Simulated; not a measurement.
# Single-point calculation, with input and output: MnS

System: MnS (F-43m, 2 atoms in the cell).
Method: DFT, PBE, paw_fr, spin-orbit coupling.

The structure derives from an entry of the Crystallography Open Database. Figures and captions count atoms from 1; the log counts them from 0 in places.

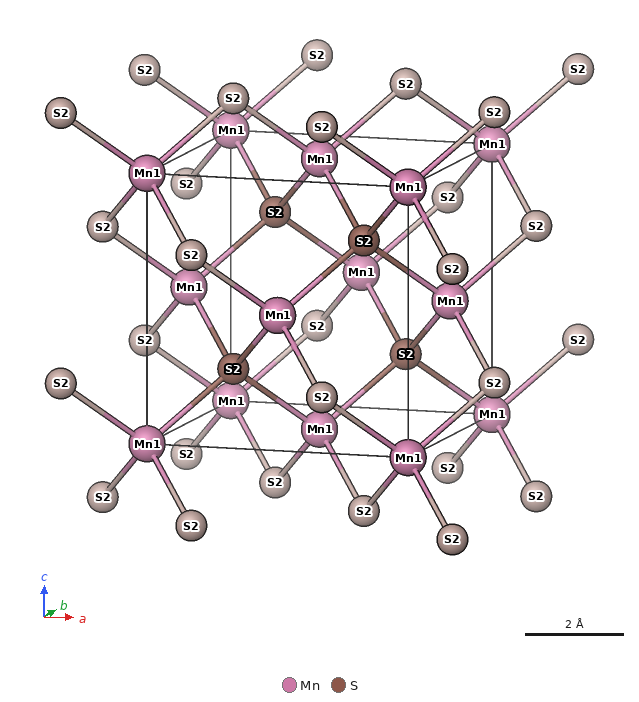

*The structure as given in the input (ball-and-stick view of the cell 4 times as large as that of the calculation, set on its symmetry axes, seen slightly off an axis; neighbours outside the cell are drawn fainter; atoms are numbered from 1 in the order of the input). An atom can appear more than once, as a periodic image.*

Near neighbours in the periodic cell (some may lie outside the picture): Mn has 4 S at 2.42 Å; S has 4 Mn at 2.42 Å.

**Key numbers**

- outcome: converged
- space group (tolerance 0.01 Å): F-43m (216)
- electrons treated: 21
- free energy: −4802.0110 eV
- Fermi energy: 7.505 eV
- net moment of the cell: 4.90 μB
- integrated absolute moment: 4.90 μB
- pressure: 0.86 GPa
- largest force (length of the vector): under 0.001 eV/Å
- hardware: 4 threads of Arm Neoverse V1, 24 GiB of memory available, shared host
- wall time: 24 s (CPU time 96 s)
- peak memory: 0.88 GiB

**Notes**

Settings chosen away from the usual ones: basis.ecutwfc = "700 eV", hamiltonian.pseudopotentials = {"kind": "paw_fr"}, magnetization = {"noncollinear": true, "spin_orbit": true}, scf.convergence.dr2_threshold = 0.0001. These settings are looser than, or depart from, a standard set-up, so the numbers are not reference values for this system. Warnings of the run: the SCF threshold is loose for the printed forces; the SCF threshold is looser than advised for the printed stress.

**Input file**
```yaml
crystal:
  lattice:
    - [0.0, 2.8, 2.8]
    - [2.8, 0.0, 2.8]
    - [2.8, 2.8, 0.0]
  atoms:
    - { symbol: Mn, position: [0.0, 0.0, 0.0], spin: 5.0, spin_axis: [0, 0, 1] }
    - { symbol: S, position: [0.75, 0.75, 0.75] }
basis:
  ecutwfc: "700 eV"
  ecutrho_ratio: 4
kpoints:
  mp_grid: { grid: [8, 8, 8] }
hamiltonian:
  xc: pbe
  pseudopotentials: { kind: paw_fr }
scf:
  occupations: { method: gaussian, width: 0.05 }
  convergence: { dr2_threshold: 0.0001 }
output:
  forces: true
  stress: true
  write_density: true
  write_potential: true
  elf: true
  volumetric_format: npy
magnetization:
  noncollinear: true
  spin_orbit: true
```

Launch command:
```bash
dft run input.yaml --threads 4 --pin off --max-ram 8192MiB --backend cpu --events-out ev --progress --plain --runs-dir out
```

**What the program printed**
```
Warning: scf.convergence.dr2_threshold = 1e-4 eV is looser than this run's default, which is 1e-7 eV or tighter. The error in the forces grows as the threshold's square root, so leave the key out unless less accurate forces are enough
Warning: output.stress: scf.convergence.dr2_threshold = 1e-4 eV is looser than the 2e-10 eV advised for a printed stress (1e-10 eV for each atom of the cell: 2). What an SCF threshold leaves in a stress goes as its square root, and in the free energy as the threshold itself, and one threshold admits the most on a small cell: of the crystals measured, under no hybrid functional and no lock of the moments, on runs that ended without the residual-converged pass, on stresses that held no estimate of that error, the worst erred by over 100 MPa in a component at 1e-7 eV an atom and by under 5 at 1e-10. Set scf.convergence.dr2_threshold to 2e-10 eV or tighter. The threshold is an SCF's pass mark: one that does not reach it within its budget of iterations ends unconverged, or closes short of it on a stop that the run arms, and scf.convergence.dr2_threshold's page says what that costs each kind of run
Engine: dft, aarch64-unknown-linux-gnu
Pseudopotentials: kind: paw_fr
Pseudopotential: Mn, paw_fr, valence charge 15, recommended cutoff 420 eV (normal), Mn.paw#standard-fr
Pseudopotential: S, paw_fr, valence charge 6, recommended cutoff 420 eV (normal), S.paw#standard-fr
Functional definition: PBE
  parameter kappa = 0.804
  parameter beta = 0.06672455060314922
  exchange = pbe_x(kappa = kappa, mu = beta*pi^2/3)
  correlation = pbe_c(beta = beta)
Crystal: 2 atoms, lattice volume = 43.904 Å³
Basis set: ecut = 700 eV, 1837 PW (Γ), exchange–correlation on 72×72×72 points (8 copies of the dense FFT grid, shifted against one another)
Bands: 30, of which v1, the nominal top of the filled ones, is band 21 counted from 1 (20 counted from 0)
Symmetry: 4 space group operations + 4 with time reversal
Magnetic group: BNS 119.319 (UNI 979), of the structure as read, at distance tolerance 3.5e-5 Å
k-points: 87 of 512 (time reversal used)
Projection manifold: j_resolved (fully-relativistic pseudo-atomic orbitals)
Non-local potential: Mn, projectors of the file, l = 0: 3, l = 1: 4, l = 2: 6, l = 3: 2
Non-local potential: S, projectors of the file, l = 0: 2, l = 1: 4, l = 2: 4
PAW form: soft (Blöchl's): semilocal exchange-correlation on the pseudo side does not see the compensation charge
PAW one-centre angular grid: Mn, 590 points (default); XC on 64 Gauss nodes
PAW one-centre angular grid: S, 110 points (default); XC on 64 Gauss nodes
Initial density: superposition of atomic densities (chi_scale 0.1, normalization cell, long waves kept (reshape's long-wave potential 0.00 eV rms))
Starting moments: Σ|m| = 5 μB on 1 of 2 sites
Initial wavefunctions: pseudopotential atomic-orbital guess
Functional: x = pbe(κ = 0.804, μ = 0.2195149727645171), c = pbe(β = 0.06672455060314922)
SCF iter   1: F=—  HF=-4802.474722 eV  |F-HF|=—  |Δ(HF+E_count)|=         —  Δρ=1.11e-1  dr2=5.30e0  dr2_m=4.68e-1  ethr=3.10e-3  |M|=4.58e0 ∫|m|=4.58e0 μB  |m|>n=0.0e0 m-floor=0.0e0 τ_xc=0.0e0 mc-row=0.0e0  β_m=0.30  ⟨swp⟩=8.2  Hψ=14798  notcnv=0  defer=5
preconditioner: auto → Kerker (q_TF=auto, 2.413 Å⁻¹)  [metal: Δε(μ)=0.003 eV  Ē_g=7.711 eV  σ=0.050 eV  W_gap=0.03  n_scr=14 (ndim 8)  ℏωp=20.2 eV  f_vac=0.000  D(μ)=3.81/eV (n_scr^D=58)]
spin=Noncollinear: Kerker preconditioning applied to the charge; magnetization (m_x, m_y, m_z) channels mix plain (no charge-response kernel on spin).
SCF iter   2: F=—  HF=-4801.880807 eV  |F-HF|=—  |Δ(HF+E_count)|=   5.94e-1  Δρ=3.35e-2  dr2=5.16e-1  dr2_m=1.13e-1  ethr=3.10e-3  |M|=4.88e0 ∫|m|=4.88e0 μB  |m|>n=0.0e0 m-floor=0.0e0 τ_xc=1.4e-3 mc-row=0.0e0  β_m=1.00  ⟨swp⟩=3.0  Hψ=5833  notcnv=0  defer=310
SCF iter   3: F=—  HF=-4802.055187 eV  |F-HF|=—  |Δ(HF+E_count)|=   1.74e-1  Δρ=1.78e-2  dr2=1.97e-1  dr2_m=3.60e-3  ethr=2.46e-3  |M|=4.92e0 ∫|m|=4.92e0 μB  |m|>n=0.0e0 m-floor=0.0e0 τ_xc=2.2e-3 mc-row=0.0e0  β_m=1.00  ⟨swp⟩=2.0  Hψ=3646  notcnv=0  defer=304
SCF iter   4: F=—  HF=-4802.006492 eV  |F-HF|=—  |Δ(HF+E_count)|=   4.87e-2  Δρ=9.15e-3  dr2=2.79e-2  dr2_m=1.89e-3  ethr=9.40e-4  |M|=4.92e0 ∫|m|=4.92e0 μB  |m|>n=0.0e0 m-floor=0.0e0 τ_xc=2.6e-3 mc-row=0.0e0  β_m=1.00  ⟨swp⟩=2.4  Hψ=4078  notcnv=0  defer=313
SCF iter   5: F=—  HF=-4802.010171 eV  |F-HF|=—  |Δ(HF+E_count)|=   3.68e-3  Δρ=5.51e-3  dr2=9.69e-3  dr2_m=1.52e-4  ethr=1.33e-4  |M|=4.91e0 ∫|m|=4.91e0 μB  |m|>n=0.0e0 m-floor=0.0e0 τ_xc=3.0e-3 mc-row=0.0e0  β_m=0.30  ⟨swp⟩=2.4  Hψ=3542  notcnv=0  defer=275
Mixer restart at iter 5: flushing history
spin-set hold released at iteration 5 (site moments contracting): the magnetisation degrees of freedom join the quasi-Newton model from the next iteration; the mixer history was flushed
SCF iter   6: F=—  HF=-4802.008275 eV  |F-HF|=—  |Δ(HF+E_count)|=   1.90e-3  Δρ=4.26e-3  dr2=5.93e-3  dr2_m=1.81e-4  ethr=4.62e-5  |M|=4.91e0 ∫|m|=4.91e0 μB  |m|>n=0.0e0 m-floor=0.0e0 τ_xc=3.3e-3 mc-row=0.0e0  β_m=0.65  ⟨swp⟩=1.3  Hψ=2427  notcnv=0  defer=275
SCF iter   7: F=—  HF=-4802.010008 eV  |F-HF|=—  |Δ(HF+E_count)|=   1.73e-3  Δρ=1.24e-3  dr2=9.18e-4  dr2_m=6.50e-5  ethr=2.83e-5  |M|=4.90e0 ∫|m|=4.90e0 μB  |m|>n=0.0e0 m-floor=0.0e0 τ_xc=4.4e-3 mc-row=0.0e0  β_m=0.82  ⟨swp⟩=2.0  Hψ=4608  notcnv=0  defer=275
SCF iter   8: F=—  HF=-4802.010623 eV  |F-HF|=—  |Δ(HF+E_count)|=   6.16e-4  Δρ=8.69e-4  dr2=3.20e-4  dr2_m=1.91e-5  ethr=4.37e-6  |M|=4.90e0 ∫|m|=4.90e0 μB  |m|>n=0.0e0 m-floor=0.0e0 τ_xc=4.8e-3 mc-row=0.0e0  β_m=0.85  ⟨swp⟩=2.0  Hψ=3900  notcnv=0  defer=272
SCF iter   9: F=—  HF=-4802.010878 eV  |F-HF|=—  |Δ(HF+E_count)|=   2.55e-4  Δρ=2.59e-4  dr2=6.24e-5  dr2_m=2.47e-6  ethr=1.52e-6  |M|=4.90e0 ∫|m|=4.90e0 μB  |m|>n=0.0e0 m-floor=0.0e0 τ_xc=5.1e-3 mc-row=0.0e0  β_m=0.92  ⟨swp⟩=2.0  Hψ=4193  notcnv=0  defer=272
SCF iter  10: F=-4802.010953 eV  HF=-4802.010942 eV  |F-HF|=1.03e-5  |Δ(HF+E_count)|=   6.42e-5  Δρ=1.61e-4  dr2=1.32e-5  dr2_m=1.29e-7  ethr=2.97e-7  |M|=4.90e0 ∫|m|=4.90e0 μB  |m|>n=0.0e0 m-floor=0.0e0 τ_xc=5.3e-3 mc-row=0.0e0  ⟨swp⟩=15.0  Hψ=23474  notcnv=0
SCF 1 converged in 10 iterations: F = -4802.010953 eV  dr2 = 1.32e-5
  greatest PAW one-centre occupation: 1.001 electrons in one spin orbital (limit 2), on the Mn atom at site 0 (counted from 0), in its partial waves of l = 1
```

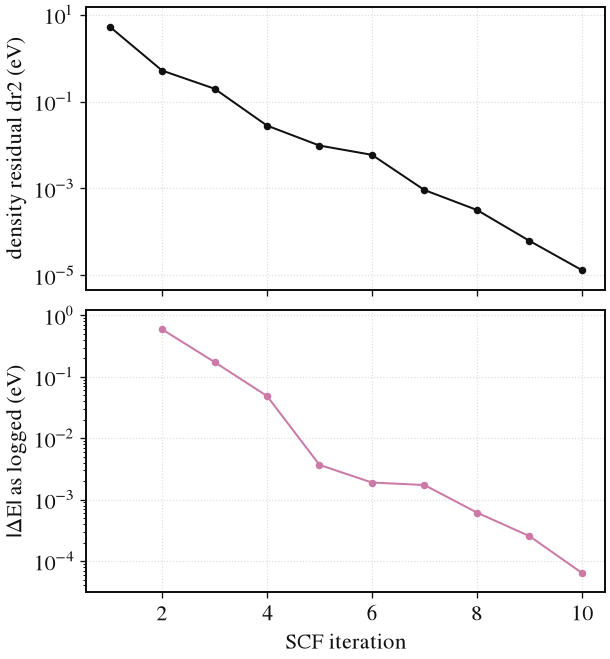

*Convergence of the self-consistent field: density residual dr2 and size of the energy change against the SCF iteration.*

The residual falls at every step.

```
SCF converged after 10 iterations
Magnetization: |M| = 4.9004 μB,  M = (+0.0000, +0.0000, +4.9004) μB
Absolute magnetization: 4.9004 μB (∫|m|, with the PAW one-centre terms)
  site 0: m = (-0.0000, +0.0000, +4.1476) μB, |m| = 4.1476 μB  (R = 1.00 Å)
  site 1: m = (+0.0000, +0.0000, +0.1211) μB, |m| = 0.1211 μB  (R = 1.00 Å)
Free energy (F): -4802.010953 eV
Harris-Foulkes:  -4802.010942 eV  (|F-HF|=1.03e-5)
Internal energy: -4802.009237 eV  (E = F + TS)
E sigma→0 (E₀):  -4802.010095 eV
Entropy (-TS):   -0.001716 eV (-0.858 meV/atom)
Fermi energy:    7.504718 eV
--- Per-component energies (eV) ---
  E_band       = -356.646687
  E_kinetic    = 405.544597
  E_local      = -2797.168929  (includes V_loc(G=0)·N_el)
  E_nonlocal   = 279.984829
  E_hartree    = 1148.379707
  E_xc         = -207.979564
  E_vxc        = -229.111112  (∫ρ·V_xc dr)
  E_paw        = -1906.672712  (= ΣΔE_a)
  E_vpaw       = -312.694278  (= ΣTr[D̂ρ^β])
  E_aug_tail   = -0.000001  (compensation charges beyond the density's cutoff)
  E_ewald      = -1724.097164
  E_smearing   = -0.001716  (= −TS)
  E_closure    = 0.000000  (closes the sum)
  Σ components = -4802.010953   (vs F -4802.010953, Δ=0.00e0)
--- Forces (eV/Å), atoms counted from 1 ---
  atom   1  Mn    -0.00000000     0.00000000     0.00000000
  atom   2  S      0.00000000     0.00000000     0.00000000
  max |Σ_I F_I| component: 1.73e-17 eV/Å
--- Stress (GPa, compression-positive) ---
        0.860459       0.000000       0.000000
        0.000000       0.860459       0.000000
        0.000000       0.000000       0.861084
  P = ⅓ Tr σ = 0.8607 GPa (8.607 kbar)
--- Band table (eV; the first three rows and the last of 87) ---
  k-point 0: bands = ["-74.4742", "-69.8030", "-43.7259", "-43.3164", "-42.8113", "-38.9802", "-38.5778", "-38.2302", "-6.4477", "-6.1454", "2.6055", "2.6060", "2.6060", "4.1303", "4.1492", "4.1648", "4.3045", "4.3064", "7.7231", "7.7326", "7.7369", "8.3368", "8.3395", "8.4185", "9.4258", "10.5179", "10.5266", "10.5342", "13.2265", "13.2610"]
  k-point 1: bands = ["-74.4741", "-69.8029", "-43.7261", "-43.3167", "-42.8115", "-38.9805", "-38.5781", "-38.2306", "-6.3576", "-6.0607", "2.4589", "2.6414", "2.6456", "3.8140", "4.1529", "4.1731", "4.2930", "4.3022", "6.9042", "7.5752", "7.5850", "8.3001", "8.3108", "9.2039", "9.6706", "10.4102", "10.4267", "10.4345", "13.1175", "13.4687"]
  k-point 2: bands = ["-74.4741", "-69.8029", "-43.7266", "-43.3172", "-42.8121", "-38.9812", "-38.5789", "-38.2314", "-6.1277", "-5.8450", "2.1343", "2.7235", "2.7314", "3.1310", "4.1831", "4.2039", "4.2970", "4.3147", "5.8145", "7.2217", "7.2327", "8.2762", "8.2938", "9.2371", "10.0410", "10.1151", "10.1388", "11.0587", "13.1984", "13.7924"]
  k-point 86: bands = ["-74.4740", "-69.8027", "-43.7278", "-43.3177", "-42.8140", "-38.9838", "-38.5797", "-38.2332", "-5.5390", "-5.3002", "2.2834", "2.3717", "3.1288", "3.1406", "3.2658", "3.9972", "4.3241", "4.4094", "4.6006", "4.9157", "5.7205", "7.4734", "8.0343", "8.6953", "8.9794", "9.5088", "12.0835", "13.2769", "13.4016", "14.1627"]
```

**File rho_z.tsv**
```
# z_ang	rho[e/angstrom^3]	m_x[e/angstrom^3]	m_y[e/angstrom^3]	m_z[e/angstrom^3]	m_norm[e/angstrom^3]
# format = dft-planar-average/11
# lattice	0.000000000	2.800000000	2.800000000
# lattice	2.800000000	0.000000000	2.800000000
# lattice	2.800000000	2.800000000	0.000000000
# sites	2
# site	25	0.000000000	0.000000000	0.000000000
# site	16	4.200000000	4.200000000	4.200000000
0.000000	1.394310e0	1.426702e-5	1.426702e-5	3.924152e-1	3.924157e-1
0.109994	1.313838e0	1.173006e-5	1.173006e-5	3.766347e-1	3.766353e-1
0.219989	1.145659e0	6.165910e-6	6.165910e-6	3.347241e-1	3.347248e-1
0.329983	9.256191e-1	2.016519e-7	2.016519e-7	2.775025e-1	2.775033e-1
0.439978	6.965713e-1	-3.959557e-6	-3.959557e-6	2.169345e-1	2.169354e-1
0.549972	4.936779e-1	-5.668148e-6	-5.668148e-6	1.622111e-1	1.622119e-1
0.659966	3.360241e-1	-5.567510e-6	-5.567510e-6	1.179741e-1	1.179747e-1
0.769961	2.265512e-1	-4.650031e-6	-4.650031e-6	8.481023e-2	8.481067e-2
0.879955	1.576041e-1	-3.595126e-6	-3.595126e-6	6.098161e-2	6.098190e-2
0.989949	1.177163e-1	-2.674024e-6	-2.674024e-6	4.410725e-2	4.410743e-2
1.099944	9.649841e-2	-1.935177e-6	-1.935177e-6	3.211730e-2	3.211742e-2
1.209938	8.670025e-2	-1.364758e-6	-1.364758e-6	2.352803e-2	2.352810e-2
1.319933	8.416245e-2	-9.440921e-7	-9.440921e-7	1.737839e-2	1.737843e-2
1.429927	8.687799e-2	-6.549776e-7	-6.549776e-7	1.306966e-2	1.306968e-2
1.539921	9.404062e-2	-4.778061e-7	-4.778061e-7	1.020645e-2	1.020646e-2
1.649916	1.054471e-1	-3.928111e-7	-3.928111e-7	8.498934e-3	8.498940e-3
1.759910	1.211818e-1	-3.816343e-7	-3.816343e-7	7.732606e-3	7.732608e-3
1.869905	1.413051e-1	-4.261728e-7	-4.261728e-7	7.759808e-3	7.759811e-3
1.979899	1.654687e-1	-5.061337e-7	-5.061337e-7	8.488030e-3	8.488035e-3
2.089893	1.926230e-1	-5.989778e-7	-5.989778e-7	9.859452e-3	9.859460e-3
2.199888	2.209725e-1	-6.830569e-7	-6.830569e-7	1.182225e-2	1.182227e-2
2.309882	2.482744e-1	-7.432889e-7	-7.432889e-7	1.431821e-2	1.431824e-2
2.419877	2.725045e-1	-7.791239e-7	-7.791239e-7	1.731583e-2	1.731586e-2
2.529871	2.927076e-1	-8.117343e-7	-8.117343e-7	2.088093e-2	2.088098e-2
2.639865	3.096288e-1	-8.831455e-7	-8.831455e-7	2.523081e-2	2.523090e-2
2.749860	3.258298e-1	-1.042408e-6	-1.042408e-6	3.074693e-2	3.074705e-2
2.859854	3.454411e-1	-1.325583e-6	-1.325583e-6	3.800343e-2	3.800439e-2
2.969848	3.739808e-1	-1.745730e-6	-1.745730e-6	4.788230e-2	4.789018e-2
3.079843	4.184612e-1	-2.296181e-6	-2.296181e-6	6.181996e-2	6.182108e-2
3.189837	4.873463e-1	-2.925883e-6	-2.925883e-6	8.213470e-2	8.213513e-2
3.299832	5.891840e-1	-3.418599e-6	-3.418599e-6	1.120328e-1	1.120333e-1
3.409826	7.288656e-1	-3.216125e-6	-3.216125e-6	1.545368e-1	1.545373e-1
3.519820	9.019896e-1	-1.464365e-6	-1.464365e-6	2.100020e-1	2.100026e-1
3.629815	1.089983e0	2.406619e-6	2.406619e-6	2.733742e-1	2.733748e-1
3.739809	1.259992e0	7.784160e-6	7.784160e-6	3.336250e-1	3.336257e-1
3.849804	1.372350e0	1.257674e-5	1.257674e-5	3.769488e-1	3.769494e-1
```
